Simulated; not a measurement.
# Cr_Si in SiO2 (P3_121), charge 0

One charge state (0) of a substitutional impurity in SiO2 (P3_121), run in a cell of 72 host atoms with 1 Si taken out and 1 Cr put in.

Calculated with an electronic-structure code; plane-wave PAW DFT, r2SCAN; relaxation and single points of a defect supercell.

### Step 1. Set-up

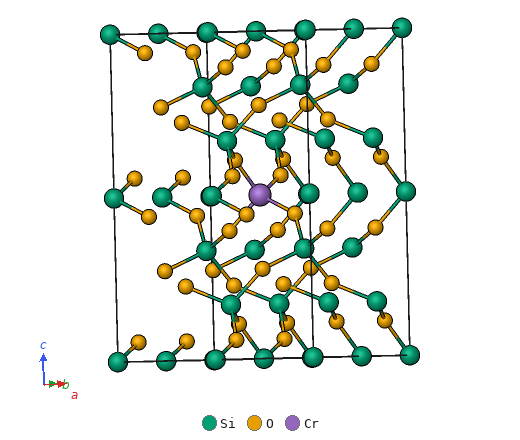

Start, viewed slightly off an axis; silicon teal, oxygen orange, chromium purple. Bonds to atoms that aren't drawn are left out. Some periodic images of atoms are drawn too.

The cell holds 72 atoms: 23 Si, 48 O and 1 Cr. Its edges and angles: a = 9.842 Å, b = 9.842 Å, c = 10.833 Å, α = 90.0°, β = 90.0°, γ = 120.0°. It derives from SiO2 (space group P3_121). Nearest the centre at fractional (0.266, 0.266, 0.500): Cr10 at 0.00 Å, O9 at 1.61 Å, O14 at 1.61 Å, O16 at 1.62 Å, O4 at 1.62 Å, Si30 at 3.06 Å, Si38 at 3.06 Å, Si12 at 3.06 Å.

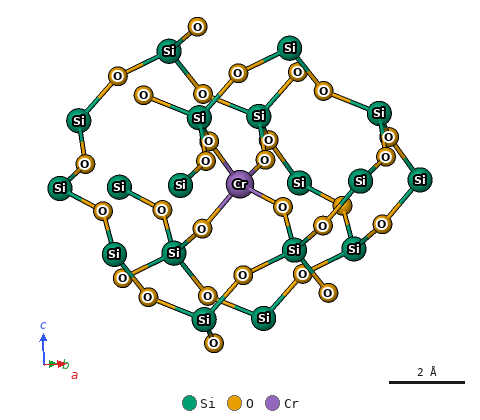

The atoms within 5 Å of the centre.

Screening for the image-charge correction: ε∞ = (2.49, 2.49, 2.52), ε0 = (4.64, 4.64, 4.86), computed on the host (DFPT, PBEsol, on the r2SCAN cell), and a cell off the functional's own equilibrium shifts the ionic part.

The cell's shortest repeat is 9.8 Å.

The total moment is held at 2 μB.

### Step 2. Relaxation, r2SCAN

Each atom starts 0.05 Å or so off its site in a random direction: a symmetric start keeps its symmetry, and would miss off-centre moves and Jahn–Teller distortions. Forces are taken at one point at (¼, ¼, ¼). The moment is locked at 2 μB to get this spin state; other moments, where tried, are runs of their own.

File q0_M2.relax/input.yaml:

```yaml
crystal:
  lattice:
    - [9.84220413, 0.0, 0.0]
    - [-4.92110207, 8.52359881, 0.0]
    - [0.0, 0.0, 10.83306953]
  atoms:
    - { symbol: Si, position: [0.26551436, 0.26551436, 0.0] }
    - { symbol: Si, position: [0.0, 0.23448564, 0.33333333] }
    - { symbol: Si, position: [0.23448564, 0.0, 0.16666667] }
    - { symbol: O, position: [0.13451903, 0.2066065, 0.39229212] }
    - { symbol: O, position: [0.2933935, 0.42791253, 0.05895878] }
    - { symbol: O, position: [0.07208747, 0.36548097, 0.22562545] }
    - { symbol: O, position: [0.2066065, 0.13451903, 0.10770788] }
    - { symbol: O, position: [0.36548097, 0.07208747, 0.27437455] }
    - { symbol: O, position: [0.42791253, 0.2933935, 0.44104122] }
    - { symbol: Cr, position: [0.26551436, 0.26551436, 0.5], spin: 2.0 }
    - { symbol: Si, position: [0.0, 0.23448564, 0.83333333] }
    - { symbol: Si, position: [0.23448564, 0.0, 0.66666667] }
    - { symbol: O, position: [0.13451903, 0.2066065, 0.89229212] }
    - { symbol: O, position: [0.2933935, 0.42791253, 0.55895878] }
    - { symbol: O, position: [0.07208747, 0.36548097, 0.72562545] }
    - { symbol: O, position: [0.2066065, 0.13451903, 0.60770788] }
    - { symbol: O, position: [0.36548097, 0.07208747, 0.77437455] }
    - { symbol: O, position: [0.42791253, 0.2933935, 0.94104122] }
    - { symbol: Si, position: [0.26551436, 0.76551436, 0.0] }
    - { symbol: Si, position: [0.0, 0.73448564, 0.33333333] }
    - { symbol: Si, position: [0.23448564, 0.5, 0.16666667] }
    - { symbol: O, position: [0.13451903, 0.7066065, 0.39229212] }
    - { symbol: O, position: [0.2933935, 0.92791253, 0.05895878] }
    - { symbol: O, position: [0.07208747, 0.86548097, 0.22562545] }
    - { symbol: O, position: [0.2066065, 0.63451903, 0.10770788] }
    - { symbol: O, position: [0.36548097, 0.57208747, 0.27437455] }
    - { symbol: O, position: [0.42791253, 0.7933935, 0.44104122] }
    - { symbol: Si, position: [0.26551436, 0.76551436, 0.5] }
    - { symbol: Si, position: [0.0, 0.73448564, 0.83333333] }
    - { symbol: Si, position: [0.23448564, 0.5, 0.66666667] }
    - { symbol: O, position: [0.13451903, 0.7066065, 0.89229212] }
    - { symbol: O, position: [0.2933935, 0.92791253, 0.55895878] }
    - { symbol: O, position: [0.07208747, 0.86548097, 0.72562545] }
    - { symbol: O, position: [0.2066065, 0.63451903, 0.60770788] }
    - { symbol: O, position: [0.36548097, 0.57208747, 0.77437455] }
    - { symbol: O, position: [0.42791253, 0.7933935, 0.94104122] }
    - { symbol: Si, position: [0.76551436, 0.26551436, 0.0] }
    - { symbol: Si, position: [0.5, 0.23448564, 0.33333333] }
    - { symbol: Si, position: [0.73448564, 0.0, 0.16666667] }
    - { symbol: O, position: [0.63451903, 0.2066065, 0.39229212] }
    - { symbol: O, position: [0.7933935, 0.42791253, 0.05895878] }
    - { symbol: O, position: [0.57208747, 0.36548097, 0.22562545] }
    - { symbol: O, position: [0.7066065, 0.13451903, 0.10770788] }
    - { symbol: O, position: [0.86548097, 0.07208747, 0.27437455] }
    - { symbol: O, position: [0.92791253, 0.2933935, 0.44104122] }
    - { symbol: Si, position: [0.76551436, 0.26551436, 0.5] }
    - { symbol: Si, position: [0.5, 0.23448564, 0.83333333] }
    - { symbol: Si, position: [0.73448564, 0.0, 0.66666667] }
    - { symbol: O, position: [0.63451903, 0.2066065, 0.89229212] }
    - { symbol: O, position: [0.7933935, 0.42791253, 0.55895878] }
    - { symbol: O, position: [0.57208747, 0.36548097, 0.72562545] }
    - { symbol: O, position: [0.7066065, 0.13451903, 0.60770788] }
    - { symbol: O, position: [0.86548097, 0.07208747, 0.77437455] }
    - { symbol: O, position: [0.92791253, 0.2933935, 0.94104122] }
    - { symbol: Si, position: [0.76551436, 0.76551436, 0.0] }
    - { symbol: Si, position: [0.5, 0.73448564, 0.33333333] }
    - { symbol: Si, position: [0.73448564, 0.5, 0.16666667] }
    - { symbol: O, position: [0.63451903, 0.7066065, 0.39229212] }
    - { symbol: O, position: [0.7933935, 0.92791253, 0.05895878] }
    - { symbol: O, position: [0.57208747, 0.86548097, 0.22562545] }
    - { symbol: O, position: [0.7066065, 0.63451903, 0.10770788] }
    - { symbol: O, position: [0.86548097, 0.57208747, 0.27437455] }
    - { symbol: O, position: [0.92791253, 0.7933935, 0.44104122] }
    - { symbol: Si, position: [0.76551436, 0.76551436, 0.5] }
    - { symbol: Si, position: [0.5, 0.73448564, 0.83333333] }
    - { symbol: Si, position: [0.73448564, 0.5, 0.66666667] }
    - { symbol: O, position: [0.63451903, 0.7066065, 0.89229212] }
    - { symbol: O, position: [0.7933935, 0.92791253, 0.55895878] }
    - { symbol: O, position: [0.57208747, 0.86548097, 0.72562545] }
    - { symbol: O, position: [0.7066065, 0.63451903, 0.60770788] }
    - { symbol: O, position: [0.86548097, 0.57208747, 0.77437455] }
    - { symbol: O, position: [0.92791253, 0.7933935, 0.94104122] }
  host:
    repeats: [2, 2, 2]
    atoms:
      - { symbol: Si, position: [0.53102872, 0.53102872, 0.0] }
      - { symbol: Si, position: [0.0, 0.46897128, 0.66666667] }
      # ... 7 more atoms of the perfect host
basis:
  ecutwfc: 500
  xc_grid: 2
hamiltonian:
  xc: r2scan
  pseudopotentials: { kind: paw, paw: { folder: soft_1 } }
kpoints:
  mp_grid: { grid: [1, 1, 1], shift: [0.25, 0.25, 0.25] }
magnetization:
  spin_polarized: true
  initial_magnetization: 2
  spin_locking: { lock_magnetization: hard }
scf:
  occupations: { method: fixed }
  max_iter: 80
output:
  forces: true
  charged_corrections:
    epsilon: [2.49, 2.49, 2.52]
    static_epsilon: [4.64, 4.64, 4.86]
    defect_position: [0.265514, 0.265514, 0.5]
relax:
  f_tol: 0.02
  max_steps: 80
  random_displacement: { amplitude: 0.05, seed: 2079 }
checkpoint:
  write: "../q0_M2.relax.run"
  compress: false
  write_wavefunctions: true
  write_every: 100000
```

Run with:

```bash
$ dft run input.yaml --threads 4 --pin off --max-ram 15073MiB --backend cpu --events-out ev --progress --plain --runs-dir out
```

Numbers of over 12 decimals in the logs are rounded to 6 here.

The log of the run:

```text
[... repeated set-up lines and file paths are left out, and long positions are rounded to six places ...]
Warning: This run holds its total moment fixed (magnetization.spin_locking.lock_magnetization: hard) and mixes its density by anderson or broyden (scf.mixing.algorithm, typed or taken by auto). [...]
Engine: dft, aarch64-unknown-linux-gnu
Pseudopotentials: kind: paw
Pseudopotential: Si, paw, valence charge 4, recommended cutoff 500 eV (meta_gga), soft_1/Si.paw
Pseudopotential: O, paw, valence charge 6, recommended cutoff 500 eV (meta_gga), soft_1/O.paw
Pseudopotential: Cr, paw, valence charge 14, recommended cutoff 500 eV (meta_gga), soft_1/Cr.paw
Functional definition: r2SCAN
  parameter k0 = 0.174
  parameter k1 = 0.065
  parameter a1 = 4.9479
  exchange = r2scan_x(k0 = k0, k1 = k1, a1 = a1)
  correlation = r2scan_c
Crystal: 72 atoms, lattice volume = 908.797 Å³
Basis set: ecut = 500 eV, 23025 PW (Γ), exchange–correlation on 144×144×160 points (8 copies of the dense FFT grid, shifted against one another)
Bands: 270, of which v1, the nominal top of the filled ones, is band 197 counted from 1 (196 counted from 0)
Symmetry: 1 space group operations
k-points: 1
Non-local potential: Si, projectors of the file, l = 0: 2, l = 1: 2, l = 2: 1
Non-local potential: O, projectors of the file, l = 0: 2, l = 1: 2, l = 2: 1
Non-local potential: Cr, projectors of the file, l = 0: 3, l = 1: 2, l = 2: 3, l = 3: 1
PAW form: soft (Blöchl's): semilocal exchange-correlation on the pseudo side does not see the compensation charge
PAW frozen core: Si, regenerated for the run's functional (the file was generated under x = pbe(κ = 0.804, μ = 0.219515), c = pbe(β = 0.066725))
PAW frozen core: O, regenerated for the run's functional (the file was generated under x = pbe(κ = 0.804, μ = 0.219515), c = pbe(β = 0.066725))
PAW frozen core: Cr, regenerated for the run's functional (the file was generated under x = pbe(κ = 0.804, μ = 0.219515), c = pbe(β = 0.066725))
PAW one-centre angular grid: Si, 302 points (default); XC on 160 Gauss nodes
PAW one-centre angular grid: O, 302 points (default); XC on 160 Gauss nodes
PAW one-centre angular grid: Cr, 590 points (default); XC on 160 Gauss nodes
Initial density: superposition of atomic densities (chi_scale 0.1, normalization cell, long waves kept (reshape's long-wave potential 0.48 eV rms))
Starting moments: Σ|m| = 2 μB on 1 of 72 sites
Initial wavefunctions: pseudopotential atomic-orbital guess
Functional: x = r2scan, c = r2scan; τ floored in thin density (d = 2e-4 eV/Å³)
SCF iter   1: F=—  HF=-45486.828201 eV  |F-HF|=—  |Δ(HF+E_count)|=         —  Δρ=6.53e-2 (↑6.53e-2 ↓6.49e-2)  dr2=1.44e2  dr2_τ=4.06e0  dr2_m=2.24e-1  M=2.000 μB ∫|m|=2.174 μB  β_m=1.20  ethr=3.10e-3  ⟨swp⟩=4.0  Hψ=1750  notcnv=0  defer=138
preconditioner: auto → Resta (q_TF=auto, 2.374 Å⁻¹)  ε∞=2.6  [insulator: Δε(μ)=1.400 eV  Ē_g=18.891 eV  n_scr=212 (ndim 8)  ℏωp=24.2 eV  f_vac=0.005  ε∞_Penn≈2.6]
spin=Collinear: Resta preconditioning applied to the charge; magnetization (m = ρ↑ − ρ↓) channel mixes plain (no charge-response kernel on spin).
SCF iter   2: F=—  HF=-45459.034050 eV  |F-HF|=—  |Δ(HF+E_count)|=    2.78e1  Δρ=3.28e-2 (↑3.28e-2 ↓3.24e-2)  dr2=3.76e1  dr2_τ=4.10e-1  dr2_m=8.32e-3  M=2.000 μB ∫|m|=2.310 μB  β_m=1.20  ethr=3.10e-3  ⟨swp⟩=3.5  Hψ=966  notcnv=0  defer=142  κ⁻¹=1.0e0(r=1)
SCF iter   3: F=—  HF=-45456.418764 eV  |F-HF|=—  |Δ(HF+E_count)|=    2.62e0  Δρ=1.65e-2 (↑1.65e-2 ↓1.63e-2)  dr2=5.12e0  dr2_τ=9.87e-2  dr2_m=4.62e-3  M=2.000 μB ∫|m|=2.210 μB  β_m=1.20  ethr=3.10e-3  ⟨swp⟩=3.0  Hψ=867  notcnv=0  defer=141  κ⁻¹=7.1e-2(r=2)
SCF iter   4: F=—  HF=-45457.074545 eV  |F-HF|=—  |Δ(HF+E_count)|=   6.56e-1  Δρ=1.07e-2 (↑1.07e-2 ↓1.07e-2)  dr2=1.85e0  dr2_τ=4.29e-2  dr2_m=5.34e-4  M=2.000 μB ∫|m|=2.142 μB  β_m=1.20  ethr=1.30e-3  ⟨swp⟩=2.5  Hψ=563  notcnv=0  defer=142  κ⁻¹=9.8e-3(r=3)
SCF iter   5: F=—  HF=-45457.416160 eV  |F-HF|=—  |Δ(HF+E_count)|=   3.42e-1  Δρ=2.21e-3 (↑2.11e-3 ↓2.21e-3)  dr2=1.13e-1  dr2_τ=2.35e-3  dr2_m=3.70e-4  M=2.000 μB ∫|m|=2.128 μB  β_m=1.20  ethr=4.70e-4  ⟨swp⟩=3.0  Hψ=805  notcnv=0  defer=142  κ⁻¹=1.5e-3(r=4)
SCF iter   6: F=—  HF=-45457.455790 eV  |F-HF|=—  |Δ(HF+E_count)|=   3.96e-2  Δρ=9.45e-4 (↑9.11e-4 ↓9.45e-4)  dr2=2.08e-2  dr2_τ=5.24e-4  dr2_m=2.88e-5  M=2.000 μB ∫|m|=2.119 μB  β_m=1.20  ethr=2.86e-5  ⟨swp⟩=2.0  Hψ=657  notcnv=0  defer=142  κ⁻¹=1.4e-4(r=5)
SCF iter   7: F=—  HF=-45457.465152 eV  |F-HF|=—  |Δ(HF+E_count)|=   9.36e-3  Δρ=4.44e-4 (↑4.43e-4 ↓4.44e-4)  dr2=4.27e-3  dr2_τ=1.09e-4  dr2_m=2.93e-5  M=2.000 μB ∫|m|=2.120 μB  β_m=1.20  ethr=5.27e-6  ⟨swp⟩=2.5  Hψ=654  notcnv=0  defer=142  κ⁻¹=2.6e-5(r=6)
SCF iter   8: F=—  HF=-45457.469312 eV  |F-HF|=—  |Δ(HF+E_count)|=   4.16e-3  Δρ=1.90e-4 (↑1.90e-4 ↓1.87e-4)  dr2=8.54e-4  dr2_τ=1.97e-5  dr2_m=8.24e-6  M=2.000 μB ∫|m|=2.119 μB  β_m=1.20  ethr=1.08e-6  ⟨swp⟩=2.0  Hψ=749  notcnv=0  defer=142  κ⁻¹=9.0e-6(r=7)
SCF iter   9: F=—  HF=-45457.470134 eV  |F-HF|=—  |Δ(HF+E_count)|=   8.22e-4  Δρ=6.78e-5 (↑6.49e-5 ↓6.78e-5)  dr2=1.19e-4  dr2_τ=2.20e-6  dr2_m=1.69e-6  M=2.000 μB ∫|m|=2.119 μB  β_m=1.20  ethr=2.17e-7  ⟨swp⟩=2.0  Hψ=756  notcnv=0  defer=142  κ⁻¹=1.1e-6(r=8)
SCF iter  10: F=—  HF=-45457.470188 eV  |F-HF|=—  |Δ(HF+E_count)|=   5.44e-5  Δρ=3.77e-5 (↑3.73e-5 ↓3.77e-5)  dr2=3.33e-5  dr2_τ=7.42e-7  dr2_m=2.84e-7  M=2.000 μB ∫|m|=2.119 μB  β_m=1.20  ethr=3.02e-8  ⟨swp⟩=2.0  Hψ=567  notcnv=0  defer=142  κ⁻¹=7.5e-7(r=8)
SCF iter  11: F=-45457.470211 eV  HF=-45457.470206 eV  |F-HF|=5.02e-6  |Δ(HF+E_count)|=   1.82e-5  Δρ=1.31e-5 (↑1.31e-5 ↓1.29e-5)  dr2=3.59e-6  dr2_τ=1.22e-7  dr2_m=3.33e-8  M=2.000 μB ∫|m|=2.119 μB  ethr=2.54e-9  ⟨swp⟩=4.0  Hψ=1626  notcnv=0
SCF 1 converged in 11 iterations: F = -45457.470211 eV  dr2 = 3.59e-6
  greatest PAW one-centre occupation: 1.001 electrons in one spin orbital (limit 2), on the Cr atom at site 9 (counted from 0), in its partial waves of l = 0
relax step   1: F+E_penalty+E_count = -45457.47021136 eV  Δ(F+E_penalty+E_count) = +0.000e0 eV  max|allowed force component| = 7.345e0 eV/Å  Δτ_max = 0.0000 Å  (11 SCF iters, dr2 threshold 1.00e-5 eV, accepted)
[... the SCF cycles and remarks between the steps are left out from here to the last step ...]
relax step   2: F+E_penalty+E_count = -45460.49435941 eV  Δ(F+E_penalty+E_count) = -3.024e0 eV  max|allowed force component| = 2.948e0 eV/Å  Δτ_max = 0.0840 Å  (7 SCF iters, dr2 threshold 1.00e-4 eV, accepted)
relax step   3: F+E_penalty+E_count = -45462.19660496 eV  Δ(F+E_penalty+E_count) = -1.702e0 eV  max|allowed force component| = 2.624e-1 eV/Å  Δτ_max = 0.1621 Å  (8 SCF iters, dr2 threshold 1.00e-4 eV, accepted)
relax step   4: F+E_penalty+E_count = -45462.21771882 eV  Δ(F+E_penalty+E_count) = -2.111e-2 eV  max|allowed force component| = 2.963e-1 eV/Å  Δτ_max = 0.0633 Å  (8 SCF iters, dr2 threshold 4.30e-6 eV, accepted)
relax step   5: F+E_penalty+E_count = -45462.22206379 eV  Δ(F+E_penalty+E_count) = -4.345e-3 eV  max|allowed force component| = 1.720e-2 eV/Å  Δτ_max = 0.0148 Å  (6 SCF iters, dr2 threshold 5.49e-6 eV, accepted)
iter 1 solved again at ethr=1.39e-9 eV; its pass at ethr=3.10e-3 eV (dr2=5.49e-6 eV) is discarded
SCF iter   1: F=—  HF=-45462.222061 eV  |F-HF|=—  |Δ(HF+E_count)|=         —  Δρ=1.68e-5 (↑1.62e-5 ↓1.68e-5)  dr2=5.49e-6  dr2_τ=1.36e-7  dr2_m=7.97e-8  M=2.000 μB ∫|m|=2.168 μB  β_m=1.20  ethr=1.39e-9  ⟨swp⟩=1.0  Hψ=1228  notcnv=0  defer=137
SCF iter   2: F=—  HF=-45462.222062 eV  |F-HF|=—  |Δ(HF+E_count)|=   1.50e-6  Δρ=1.16e-5 (↑1.16e-5 ↓1.16e-5)  dr2=2.89e-6  dr2_τ=5.64e-8  dr2_m=3.20e-9  M=2.000 μB ∫|m|=2.168 μB  β_m=1.20  ethr=1.39e-9  ⟨swp⟩=1.0  Hψ=403  notcnv=0  defer=137  κ⁻¹=1.0e0(r=1)
SCF iter   3: F=—  HF=-45462.222064 eV  |F-HF|=—  |Δ(HF+E_count)|=   1.94e-6  Δρ=4.93e-6 (↑4.93e-6 ↓4.75e-6)  dr2=6.14e-7  dr2_τ=1.18e-8  dr2_m=3.96e-9  M=2.000 μB ∫|m|=2.168 μB  β_m=1.20  ethr=7.33e-10  ⟨swp⟩=2.0  Hψ=699  notcnv=0  defer=137  κ⁻¹=9.7e-2(r=2)
SCF iter   4: F=-45462.222065 eV  HF=-45462.222065 eV  |F-HF|=4.82e-8  |Δ(HF+E_count)|=   6.51e-7  Δρ=1.66e-6 (↑1.66e-6 ↓1.59e-6)  dr2=8.32e-8  dr2_τ=1.30e-9  dr2_m=1.64e-9  M=2.000 μB ∫|m|=2.168 μB  ethr=2.54e-11  ⟨swp⟩=2.0  Hψ=1688  notcnv=0
SCF 6 converged in 4 iterations: F = -45462.222065 eV  dr2 = 8.32e-8
relax step   6: F+E_penalty+E_count = -45462.22206494 eV  Δ(F+E_penalty+E_count) = -1.144e-6 eV  max|allowed force component| = 1.731e-2 eV/Å  Δτ_max = 0.0000 Å  (4 SCF iters, accepted)
NSCF: frozen V_eff on 1 k-points
the band table was solved once a step of the walk had ended and its energy, with any forces and stress, was formed, with the checks that follow a solve (2955 applications of the Hamiltonian). They found nothing against the state; [...]
iter 1 solved again at ethr=2.11e-11 eV; its pass at ethr=3.10e-3 eV (dr2=8.32e-8 eV) is discarded
SCF iter   1: F=—  HF=-45462.222065 eV  |F-HF|=—  |Δ(HF+E_count)|=         —  Δρ=1.66e-6 (↑1.66e-6 ↓1.59e-6)  dr2=8.33e-8  dr2_τ=1.30e-9  dr2_m=1.64e-9  M=2.000 μB ∫|m|=2.168 μB  β_m=1.20  ethr=2.11e-11  ⟨swp⟩=1.0  Hψ=1502  notcnv=0
SCF iter   2: F=-45462.222065 eV  HF=-45462.222065 eV  |F-HF|=3.41e-8  |Δ(HF+E_count)|=   2.47e-8  Δρ=1.18e-6 (↑1.18e-6 ↓1.12e-6)  dr2=4.73e-8  dr2_τ=4.25e-10  dr2_m=8.59e-11  M=2.000 μB ∫|m|=2.168 μB  ethr=2.11e-11  ⟨swp⟩=3.0  Hψ=990  notcnv=0
SCF 7 converged in 2 iterations: F = -45462.222065 eV  dr2 = 4.73e-8
NSCF: frozen V_eff on 1 k-points
the band table was solved once a step of the walk had ended and its energy, with any forces and stress, was formed, with the checks that follow a solve (1889 applications of the Hamiltonian). They found nothing against the state; [...]
SCF converged after 2 iterations
Stability not checked: this state was not tested for a lower state beside it, because the mixer in use, unlike msr1, does not test its closes by its own steps (another_mixer; see scf.mixing.algorithm and scf.lower_state_search)
Magnetization: 2.0000 μB (198.0000 up, 196.0000 down)
Absolute magnetization: 2.1775 μB (∫|ρ↑−ρ↓|, with the PAW one-centre terms)
Spin contamination: 0.0130 ħ² per cell (⟨S²⟩ above its minimum at these occupations)
Per-site moments (μB) at R_I (Å): [(2.6938831638398757e-6, 0.665772), (0.00141513, 0.663732), (3.4127413558255296e-5, 0.664725), [... 69 left out ...]
Free energy (F): -45462.222065 eV
Harris-Foulkes:  -45462.222065 eV  (|F-HF|=3.41e-8)
Internal energy: -45462.222065 eV  (E = F + TS)
E sigma→0 (E₀):  -45462.222065 eV
Fermi energy:    3.924450 (↑ 3.924450, ↓ 2.060807) eV
--- Per-component energies (eV) ---
  E_band       = -2272.072821
  E_kinetic    = 9646.385527
  E_local      = -25894.180897  (includes V_loc(G=0)·N_el)
  E_nonlocal   = 3013.958418
  E_hartree    = 9719.043734
  E_xc         = -4777.350418
  E_vxc        = -6330.749590  (∫ρ·V_xc dr)
  E_paw        = -21110.684982  (= ΣΔE_a)
  E_vpaw       = -2543.216289  (= ΣTr[D̂ρ^β])
  E_aug_tail   = 0.013915  (compensation charges beyond the density's cutoff)
  E_vtau       = 397.629170  (kinetic-family band-sum trace: ∫τ·v_τ [+ j·A + Jᵃ·Aᵃ] dr)
  E_ewald      = -16055.843900
  E_core_change = -3.563462  (= ΣΔE_core)
  E_smearing   = -0.000000  (= −TS)
  E_closure    = 0.000000  (closes the sum)
  Σ components = -45462.222065   (vs F -45462.222065, Δ=0.00e0)
--- Forces (eV/Å), atoms counted from 1 ---
  atom   1  Si    -0.00456520    -0.00162540    -0.00349148
  atom   2  Si    -0.00001474     0.00513568     0.00066441
  [... 1 atom left out ...]
  atom   4  O     -0.00079056     0.00501406    -0.00188993
  [... 4 atoms left out ...]
  atom   9  O      0.00359803     0.00089149    -0.00459459
  atom  10  Cr    -0.00762817    -0.01189553     0.00033095
  [... 1 atom left out ...]
  atom  12  Si     0.00166105    -0.00549043     0.00769043
  [... 1 atom left out ...]
  atom  14  O     -0.00327019     0.00179506     0.00260542
  [... 1 atom left out ...]
  atom  16  O      0.00389281     0.00262938    -0.00038640
  [... 13 atoms left out ...]
  atom  30  Si    -0.00085305     0.00014073    -0.00026209
  [... 1 atom left out ...]
  atom  32  O      0.00192511    -0.00003540    -0.00740548
  [... 5 atoms left out ...]
  atom  38  Si    -0.00212827     0.00063175     0.00254056
  [... 34 atoms left out ...]
  max |Σ_I F_I| component: 7.88e-4 eV/Å
--- Band table (eV) ---
  k-point 0 ↑: bands = ["-72.0803", "-42.3039", "-42.2933", "-42.2731", [... 262 left out ...] "14.9027", "14.9678", "15.0444", "15.1181"]
  k-point 0 ↓: bands = ["-69.7084", "-39.9174", "-39.8956", "-39.8752", [... 262 left out ...] "14.9120", "14.9763", "15.0547", "15.1280"]
--- Relaxed structure (6 steps of the walk, 6 accepted, 0 SCFs on fresh bases) ---
  F+E_penalty+E_count = -45462.22206494 eV   max|allowed force component| = 1.731e-2 eV/Å
  atoms:
    - { symbol: Si, position: [0.268309, 0.268593, 1.115928608800985e-5] }
    - { symbol: Si, position: [-0.001226, 0.233071, 0.329019] }
    [... 1 atom left out ...]
    - { symbol: O, position: [0.135313, 0.200385, 0.378328] }
    [... 4 atoms left out ...]
    - { symbol: O, position: [0.450772, 0.300193, 0.444594] }
    - { symbol: Cr, position: [0.270927, 0.271127, 0.500027] }
    [... 1 atom left out ...]
    - { symbol: Si, position: [0.232706, -0.001075, 0.670967] }
    [... 1 atom left out ...]
    - { symbol: O, position: [0.300406, 0.451131, 0.555467] }
    [... 1 atom left out ...]
    - { symbol: O, position: [0.199939, 0.135397, 0.621634] }
    [... 13 atoms left out ...]
    - { symbol: Si, position: [0.232889, 0.508571, 0.668554] }
    [... 1 atom left out ...]
    - { symbol: O, position: [0.292427, 0.934908, 0.557533] }
    [... 5 atoms left out ...]
    - { symbol: Si, position: [0.508388, 0.233029, 0.331392] }
    [... 34 atoms left out ...]
```

The job ended after 3.4 min (4 threads of Arm Neoverse V2, shared host; peak memory 3.7 GiB; 14 min of CPU time).

[end of part 1 of 2]

[Logs are printed without paths, hosts, clocks, repeated set-up lines and the standing remarks that a program may print on its own settings, such as how far it seeks lower states.]

[Hosts, paths, dates, database ids (printed as entryN), source tags and the programs' standing remarks are cut or masked in the printed files.]

[A defect's name tells the site on which it was built; relaxed atoms can leave that site.]

[For some hosts the program warned that the k-mesh of the response run may be too coarse for force constants and the static dielectric constant; such warnings are not shown here.]
